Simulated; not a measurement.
# BS+ (triplet): inputs that go wrong at distance B1–S2 = 1.873 Å

2 inputs are run for BS+ (triplet) as typed; the log has to tell whether the result can be used and what must change.

Computed with an electronic-structure code, Gaussian basis. Level: the settings change from run to run.

16 further runs of the same task are left out: 13 that didn't finish, 3 set aside as unsound or not needed.

### Step 1. The geometry

The geometry derives from a PBE0/def2-TZVP stationary point (not a proven minimum). One bond is set to the value named and the two fragments are kept rigid.

2 atoms, charge 1, spin multiplicity 3.

Atoms are counted from 1 here; the program's logs count them from 0.

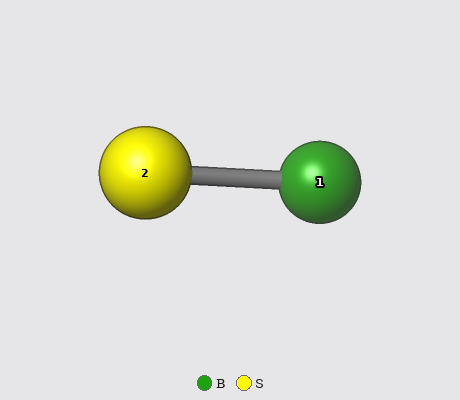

The structure; boron green, sulfur yellow; atoms are numbered from 1 in the order of the file.

### Step 2. Try 1

File in.yaml:

```yaml
crystal:
  periodic: [false, false, false]
  atoms:
    - {symbol: B, position_ang: [0.000000, 0.000000, 0.000000]}
    - {symbol: S, position_ang: [0.000000, 0.000000, 1.873000]}
basis:
  gaussian: {orbitals: 6-31G}
total_charge: 1
magnetization: {spin_polarized: false, initial_magnetization: 2}
correlation: {method: fic_mrcisd_q, electrons: all, active_space: {window: {electrons: 26, orbitals: 14}}}
```

Command:

```sh
$ dft run in.yaml --threads 1 --pin off --events-out ev --progress --plain --max-ram 2393MiB
```

Log:

```text
Functional definition: HF
  name "HF"
  cite "Fock, Z. Phys. 61, 126 (1930) doi:10.1007/BF01340294"
  parent pbe
  exchange = exact_x
  correlation = 0
266 factors; integrals over basis functions are off by at most 1.5e-4 eV
mean field evaluation 1: about -11473.9984 eV, gradient 1.6e1 eV
mean field evaluation 2: about -11474.0524 eV, gradient 1.6e1 eV
mean field evaluation 4: about -11475.8246 eV, gradient 2.5e0 eV
mean field evaluation 8: about -11476.0233 eV, gradient 2.2e-1 eV
mean field evaluation 16: about -11471.1891 eV, gradient 2.5e1 eV
mean field evaluation 32: about -11476.0240 eV, gradient 1.2e-5 eV
mean field evaluation 64: about -11475.9992 eV, gradient 6.8e-1 eV
mean field -11476.02397363 eV, -421.7361023024 hartree, gradient 2.7e-6 eV, S^2 2.000000; 6 other end points of the search recorded, 0 dependent functions left out
reference -11476.02397363 eV, -421.7361023024 hartree; 11, 9 occupied and 11, 13 virtual orbitals, 266 factors
Error: 26 electrons in 14 orbitals form no window around the highest filled level of the reference
```

Wall time 0.3 s (1 thread of Intel Xeon Platinum 8259CL at 2.50GHz, shared host).

**Diagnosis.** The run stopped with an error. The active window can't be built from these electrons and orbitals. Fix: choose counts that fit the spin, the electrons and the basis.

### Step 3. Try 2

File in.yaml:

```yaml
crystal:
  periodic: [false, false, false]
  atoms:
    - {symbol: B, position_ang: [0.000000, 0.000000, 0.000000]}
    - {symbol: S, position_ang: [0.000000, 0.000000, 1.873000]}
basis:
  gaussian: {orbitals: def2-SVPD}
total_charge: 1
correlation: {active_space: {window: {electrons: 4, orbitals: 4}}}
accuracy: high
magnetization: {spin_polarized: true, initial_magnetization: 2}
```

Launched as before.

Log:

```text
Error: invalid value for `correlation.active_space`: it starts from restricted Hartree–Fock orbitals; set hamiltonian.xc: hf without magnetization.spin_polarized
```

It took 0.03 s on 1 thread of Intel Xeon Platinum 8259CL at 2.50GHz, shared host.

Diagnosis: The run was refused. An active space is asked on unrestricted orbitals. To mend it, drop spin_polarized: true.

### Step 4. How the runs ended

```
try                  level                ended                                                               cause    time
  1  MRCISD+Q(26,14)/6-31G  stopped by an error  the active window can't be built from these electrons and orbitals   0.3 s
  2  CASSCF(4,4)/def2-SVPD              refused                   an active space is asked on unrestricted orbitals  0.03 s
```

1 stopped by an error, 1 refused.
